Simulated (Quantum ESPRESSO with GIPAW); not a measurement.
# Chemical-shift anisotropy of ¹⁵N in C₂H₃N

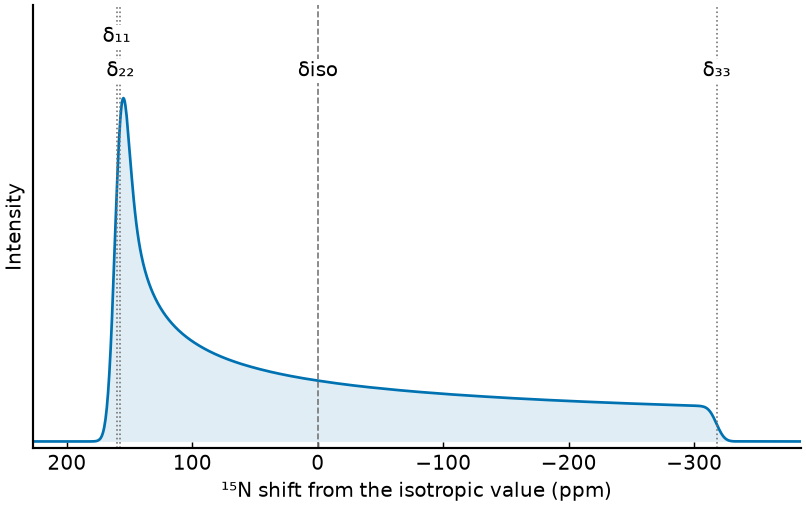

C₂H₃N (space group P2₁/c, No. 14). The magnetic shielding tensors come from a GIPAW calculation (PBEsol, Quantum ESPRESSO), after the atoms had been relaxed in the given cell. The plot shows what the N site would give in a powder that doesn't spin, from the shielding tensor alone; couplings to other nuclei are left out, and 12 ppm of broadening is added. No reference line is used, so all values count from the isotropic shift.

Each N atom has one C at 1.17 Å. The pattern begins at δ₁₁ = 160.4 ppm, peaks at δ₂₂ = 157.4 ppm and ends at δ₃₃ = −317.9 ppm: the shifts with the field along each of the tensor's own axes. The span is 478.3 ppm. Fast spinning at the magic angle would gather all this into one line at zero, the mean of the three. The most shielded direction (δ₃₃) points along the short bond to C.

Measured cost of this study's runs, whether or not they are used above (PBEsol, H3C2N, 24 atoms, k-mesh 4×2×2, cutoff 55 Ry), all on 4 MPI ranks of Arm Neoverse V1, shared host:

| program | run | wall time |
| --- | --- | --- |
| Quantum ESPRESSO's pw.x | SCF | 58 s |
| Quantum ESPRESSO's gipaw.x | NMR shieldings | 9.7 min |

Each time is that of one step. Some steps read the files of earlier runs, which need not all be listed here.

[This study's Quantum ESPRESSO runs used a patched development version (8.0dev).]
